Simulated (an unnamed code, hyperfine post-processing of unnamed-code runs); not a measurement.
# 7Li NMR of paramagnetic LiCoPO4, part 2 of 2

Aim: the shifts that the unpaired electrons of Co give to the NMR lines of 7Li, 31P and 17O in LiCoPO4 at 340 K.

DFT, PBEsol+U, plane-wave PAW, default files, collinear spin, scalar-relativistic.

So far: Starting point; Saturated spin state.

## Step 3: Spin flips

Above the ordering point the moments are not free: their couplings set the Weiss constant, which scales every shift. Reversing one ion measures these couplings, and shows at once how much of each shift that ion sends.

input.yaml

```yaml
crystal:
  lattice:
    - [4.292771, 0.0, 0.0]
    - [0.0, 14.6269020001, 0.0]
    - [0.0, 0.0, 4.766421]
  atoms:
    - { symbol: Co, position: [0.0, 0.4381483192, 0.75], spin: -2.5 }
    - { symbol: Co, position: [0.0, 0.5618516808, 0.25], spin: 2.5 }
    - { symbol: Co, position: [0.5, 0.9381483192, 0.75], spin: 2.5 }
    - { symbol: Co, position: [0.5, 0.0618516808, 0.25], spin: 2.5 }
    - { symbol: P, position: [0.0, 0.888607843, 0.25] }
    - { symbol: P, position: [0.0, 0.111392157, 0.75] }
    - { symbol: P, position: [0.5, 0.611392157, 0.75] }
    - { symbol: P, position: [0.5, 0.388607843, 0.25] }
    - { symbol: O, position: [0.3139548194, 0.6701493781, 0.5358864259] }
    - { symbol: O, position: [0.3139548194, 0.3298506219, 0.0358864259] }
    - { symbol: O, position: [0.2376534128, 0.9491907054, 0.4131610461] }
    - { symbol: O, position: [0.2376534128, 0.0508092946, 0.9131610461] }
    - { symbol: O, position: [0.2623465872, 0.4491907054, 0.4131610461] }
    - { symbol: O, position: [0.2623465872, 0.5508092946, 0.9131610461] }
    - { symbol: O, position: [0.1860451806, 0.8298506219, 0.0358864259] }
    - { symbol: O, position: [0.1860451806, 0.1701493781, 0.5358864259] }
    - { symbol: O, position: [0.8139548194, 0.8298506219, 0.4641135741] }
    - { symbol: O, position: [0.8139548194, 0.1701493781, 0.9641135741] }
    - { symbol: O, position: [0.7376534128, 0.5508092946, 0.5868389539] }
    - { symbol: O, position: [0.7376534128, 0.4491907054, 0.0868389539] }
    - { symbol: O, position: [0.7623465872, 0.9491907054, 0.0868389539] }
    - { symbol: O, position: [0.7623465872, 0.0508092946, 0.5868389539] }
    - { symbol: O, position: [0.6860451806, 0.6701493781, 0.9641135741] }
    - { symbol: O, position: [0.6860451806, 0.3298506219, 0.4641135741] }
    - { symbol: Li, position: [0.0, 0.7499306014, 0.75] }
    - { symbol: Li, position: [0.0, 0.2500693986, 0.25] }
    - { symbol: Li, position: [0.5, 0.7500693986, 0.25] }
    - { symbol: Li, position: [0.5, 0.2499306014, 0.75] }
magnetization:
  spin_polarized: true
kpoints:
  mp_grid: { grid: [6, 2, 5] }
scf:
  lower_state_search: "off"
  occupations: { method: fermi_dirac, width: 0.02 }
hamiltonian:
  xc: pbesol
  hubbard: [{ species: Co, l: d, u_eff: 3.3 }]
output:
  efg:
    contact_densities: true
    quadrupole_moments_barn: { Co: 0.42, O: -0.02558, Li: -0.0401 }
  forces: false
```

Started as:

```bash
dft run input.yaml --threads 4 --pin off --max-ram 16384MiB --backend cpu --events-out ev --progress --plain --runs-dir out
```

The program printed:

```text
[a pick of lines, long numbers rounded; other set-up, energy and force rows are left out]
[...]
atom   1  Co V_zz =    -9.255006   η = 0.9082   by run symmetry: allowed   C_q = -93.9897 MHz
[...]
atom   2  Co V_zz =    -9.255704   η = 0.9080   by run symmetry: allowed   C_q = -93.9968 MHz
[...]
atom   3  Co V_zz =    +9.546803   η = 0.9064   by run symmetry: allowed   C_q = +96.9531 MHz
[...]
atom   4  Co V_zz =    +9.546416   η = 0.9064   by run symmetry: allowed   C_q = +96.9492 MHz
[...]
atom   5  P  V_zz =    -1.405828   η = 0.4022   by run symmetry: allowed
[...]
atom   6  P  V_zz =    -1.405822   η = 0.4022   by run symmetry: allowed
[...]
atom   7  P  V_zz =    -1.376421   η = 0.4056   by run symmetry: allowed
[...]
atom   8  P  V_zz =    -1.376459   η = 0.4056   by run symmetry: allowed
[...]
atom   9  O  V_zz =    +8.215783   η = 0.3498   by run symmetry: allowed   C_q = -5.0816 MHz
[...]
atom  15  O  V_zz =    +8.224994   η = 0.3466   by run symmetry: allowed   C_q = -5.0873 MHz
[...]
atom  16  O  V_zz =    +8.225075   η = 0.3466   by run symmetry: allowed   C_q = -5.0874 MHz
[...]
atom  21  O  V_zz =   +10.105980   η = 0.7354   by run symmetry: allowed   C_q = -6.2508 MHz
[...]
atom  22  O  V_zz =   +10.106000   η = 0.7354   by run symmetry: allowed   C_q = -6.2508 MHz
[...]
atom  23  O  V_zz =    +8.215783   η = 0.3498   by run symmetry: allowed   C_q = -5.0816 MHz
[...]
atom  24  O  V_zz =    +8.215697   η = 0.3498   by run symmetry: allowed   C_q = -5.0816 MHz
[...]
atom  25  Li V_zz =    +0.086145   η = 0.3236   by run symmetry: allowed   C_q = -0.0835 MHz
[...]
atom  26  Li V_zz =    +0.086148   η = 0.3235   by run symmetry: allowed   C_q = -0.0835 MHz
[...]
atom  27  Li V_zz =    +0.085386   η = 0.3195   by run symmetry: allowed   C_q = -0.0828 MHz
[...]
atom  28  Li V_zz =    +0.085393   η = 0.3195   by run symmetry: allowed   C_q = -0.0828 MHz
[...]
--- Band table (eV; the first three rows and the last of 64) ---
[...]
Occupation matrices written to <dir>
```

Elapsed: 14 min, on 4 threads of Arm Neoverse V1, shared host; peak memory 6.1 GiB.

The parallel state has -33125.3596 eV at zero smearing. Each flip reverses one ion with all its periodic images. It gives an energy and, by half the change of the contact field, the share of that set of ions in each shift at 340 K (ppm; atoms of one site can get unlike shares):

```csv
atom reversed,energy (eV),change (meV),Li,P,O(1),O(2)
Co1,-33125.3443,15.3,-12 / -3.8 / 4.8 / 44,-0.8 / 16 / 1980 / 4130,6.5 / 22 / 438 / 6000,1.6 / 2.2 / 10500 / 13000
```

In mean-field theory Θ = ΔE (S + 1) / (6 S k_B): Θ = 49 K. Couplings between an ion and its own images are missing, but in this cell they lie beyond the nearest magnetic neighbours. Θ = 0 is used for the shifts.

## Step 4: Other levels of theory

Spin transfer to the ligands hangs on how far the functional delocalises the open shell, so other levels show how much the fields depend on it.

Contact fields (T) with all moments parallel; times on 4 threads of Arm Neoverse V1, shared host. Each level takes the cutoff that its files ask for.

```csv
level,moment (μB),time,Li,P,O(1),O(2)
PBEsol +U Co 3.3 eV,12.00,2.3 min,0.0100,1.86,1.96,7.14
PBEsol +U Co 3 eV,12.00,1.8 min,0.0105,1.87,2.00,7.26
r2SCAN,12.00,2.9 min,0.00383,1.76,2.37,8.46
```

## Step 5: From fields to shifts

The shift is δ = B · g μB (S + 1) / (3 k_B (T − Θ)) with g = 2; at 340 K and Θ = 0 K one tesla gives 3293 ppm. The anisotropy is a sum over point dipoles on the Co ions, scaled alike; on atoms bound to Co, spin in their own p shell adds an anisotropy that this leaves out.

| site | nucleus | δ_iso (ppm) | with the calculated Θ | reduced anisotropy (ppm) | asymmetry |
| --- | --- | --- | --- | --- | --- |
| Li | 7Li | 33 | 39 | 867 | 0.03 |
| P | 31P | 6130 | 7170 | -403 | 0.55 |
| O(1) | 17O | 6460 | 7560 | 1040 | 0.10 |
| O(2) | 17O | 23500 | 27500 | -2070 | 0.60 |

The reduced anisotropy is δ_zz − δ_iso, with zz the principal value farthest from δ_iso. The Weiss constant adds its own doubt: exchange couplings from semilocal functionals with a U can miss even their sign, and a Θ lower by 100 K would lower every shift by 23 %.

7Li MAS at 7.05 T (116.7 MHz), 30 kHz, 340 K; contact and dipolar shift alone, no orbital or quadrupolar part; lines under 1.5 % of the strongest are left out. NMR lines, with heights relative to the strongest:

| position (ppm) | label | intensity |
| --- | --- | --- |
| -738.5 | Li -3 | 3.3 |
| -481.3 | Li -2 | 26 |
| -224.2 | Li -1 | 100 |
| 33.0 | Li centre | 61 |
| 290.1 | Li +1 | 28 |
| 547.3 | Li +2 | 40 |
| 804.4 | Li +3 | 12 |
| 1061.6 | Li +4 | 4.0 |

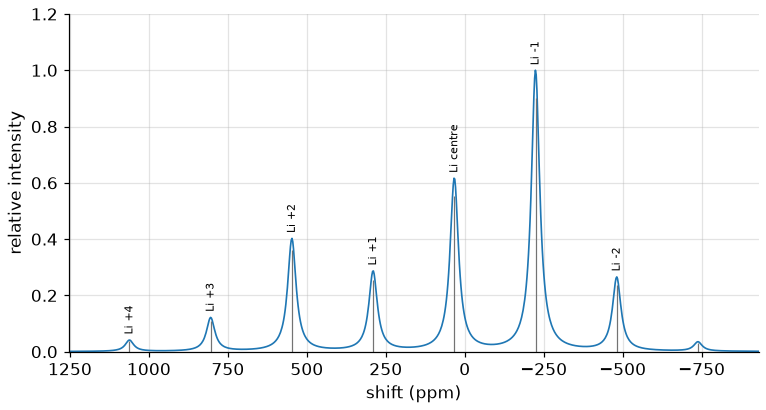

The NMR spectrum, broadened with Lorentzians of width 32 ppm; bars mark the lines.

31P MAS at 7.05 T (121.6 MHz), 30 kHz, 340 K; contact and dipolar shift alone, no orbital or quadrupolar part; lines under 1.5 % of the strongest are left out. Lines of the NMR spectrum (strongest = 100):

```
position (ppm)     label  intensity
        5635.9      P -2        5.9
        5882.5      P -1         19
        6129.2  P centre        100
        6375.9      P +1         26
        6622.5      P +2        2.9
```

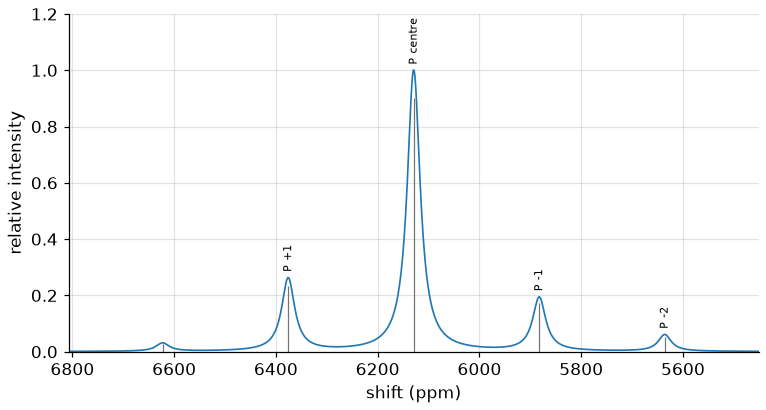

The NMR spectrum, broadened with Lorentzians of width 31 ppm; bars mark the lines.

## Step 6: Outcome

```yaml
spin_of_co: 1.50
weiss_constant_mean_field_rough_not_used: 49 K
7li_contact_shift_at_340_k_theta_0_k: 33 ppm
31p_contact_shift_at_340_k_theta_0_k: 6130 ppm
17o_contact_shift_at_340_k_theta_0_k: 6460, 23500 ppm
```

What this shows: At 340 K the Co moments shift 7Li on Li by 33 ppm, 31P on P by 6130 ppm, 17O on O(1) by 6460 ppm and 17O on O(2) by 23500 ppm, scaled with a pure Curie law. No measured Weiss constant is at hand, and the one from single flips is too rough to scale with, so the shifts are given for a pure Curie law; each 30 K of Θ would move them by about 9 %. The calculated Θ of 49 K would multiply them by 1.17. Over the levels shown that keep the moment, the field at Li runs from 0.00383 T (r2SCAN) to 0.0105 T (PBEsol +U Co 3 eV). 1 further run of this session (trial settings, or flips that did not finish) is not shown. All this holds only well above the ordering temperature and the strongest exchange, neither of which is computed. The orbital (chemical) shift and the pseudocontact shift from g anisotropy are not included. The moment is taken as spin only; Co in this state can carry an orbital part, which raises the real effective moment. For anions bound to the magnetic ion the point-dipole anisotropy lacks the spin in their own p orbitals, and their lines are broad and relax fast. The dipole sum is for a spherical crystallite; bulk susceptibility, which broadens real lines, and quadrupolar couplings are left out.

[Logs are printed without paths, hosts, clocks, repeated set-up lines and the standing remarks that a program may print on its own settings, such as how far it seeks lower states.]

[Hosts, paths, dates, database ids (printed as entryN), source tags and the programs' standing remarks are cut or masked in the printed files.]
